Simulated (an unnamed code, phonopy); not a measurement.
## NaI: B_T against temperature, fitted and tested on a withheld row

System: NaI, 1 Na and 1 I in the cell, space group Fm-3m. Cell as run: a = 4.426, b = 4.426, c = 4.426 Å, angles 60.0, 60.0, 60.0°, 2 atoms. From the study “How NaI (Fm-3m) expands on warming”.

Method: DFT LDA, scalar-relativistic, plane waves, PAW (unnamed code).

Phonopy-qha, vinet fit of F(V) at each temperature.

The table, with one value held back:

```csv
temperature (K),B_T (GPa)
75,19.75
100,19.46
125,19.15
150,18.82
175,18.49
200,18.14
225,17.79
250,17.42
275,17.05
300,16.67
325,16.27
350,15.87
375,?
400,15.04
425,14.61
450,14.17
475,13.71
```

Fit the rows given and predict the B_T at temperature = 375 K.

**Law.** Once most modes are excited, both the growth of the volume and the vibrations' own part of the curvature go almost in proportion to T, so B_T is close to a straight line. Only rows from 300 K up are used. In symbols, B_T = c0 + c1 τ, τ = T/100 K, with B_T in GPa.

**Fit.** Least squares on 7 rows: the means are 3.89286 for τ and 15.1914 for the value; the sums about the means are Sxx = 2.60714 and Sxy = -4.39393. So c1 = Sxy/Sxx = -1.6853 and c0 = 15.1914 − c1 × 3.89286 = 21.7522.

```csv
temperature (K),τ,computed,fit,computed − fit
300,3,16.67,16.696,-0.026
325,3.25,16.27,16.275,-0.005
350,3.5,15.87,15.854,0.016
400,4,15.04,15.011,0.029
425,4.25,14.61,14.590,0.020
450,4.5,14.17,14.168,0.002
475,4.75,13.71,13.747,-0.037
```

The modulus falls by 1.69 GPa for each 100 K, 10 % of its value at 300 K.

**Prediction.** At temperature = 375 K, τ = 3.75, so the law predicts 15.432 GPa. The computed value is 15.46 GPa, 0.028 above the prediction (0.2 % of it). The row lies between fitted rows, so this is an interpolation. The miss is about equal to the rms residual of the fit, 0.023.

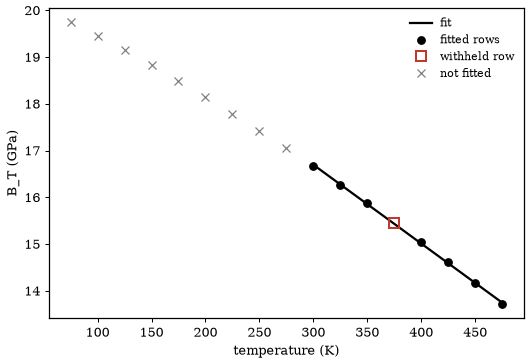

The rows, the fitted law and the withheld row.

Measured cost of this study's runs, whether or not they are used above (unnamed code, LDA, NaI, 2 atoms), all on 4 threads of Arm Neoverse V2, shared host:

| run | k-mesh | cutoff | q-mesh | runs | wall time |
| --- | --- | --- | --- | --- | --- |
| SCF | 6×6×6 | 420 eV | – | 1 | 0.93 s |
| cell relaxation | 6×6×6 | 420 eV | – | 2 | 1.4 to 2.5 s each |
| cell relaxation | 8×8×8 | 420 eV | – | 1 | 2.1 s |
| cell relaxation | 8×8×8 | 550 eV | – | 1 | 1.8 s |
| DFPT phonons and thermal expansion | 8×8×8 | 550 eV | 4×4×4 | 1 | 21 min |
| DFPT phonons and thermal expansion | 12×12×12 | 487.2 eV | 4×4×4 | 1 | 51 min |
| DFPT phonons and thermal expansion | 8×8×8 | 487.2 eV | 4×4×4 | 1 | 17 min |

[Logs are printed without paths, hosts, clocks, repeated set-up lines and the standing remarks that a program may print on its own settings, such as how far it seeks lower states.]

[Hosts, paths, dates, database ids (printed as entryN), source tags and the programs' standing remarks are cut or masked in the printed files.]

[A step with changed settings may run another functional than the one named; its input shows which.]

[Pressures of single members of a volume series are the stress at the run's cutoff; with an incomplete basis they can lie off −dE/dV of the same runs, and they are not shown converged.]
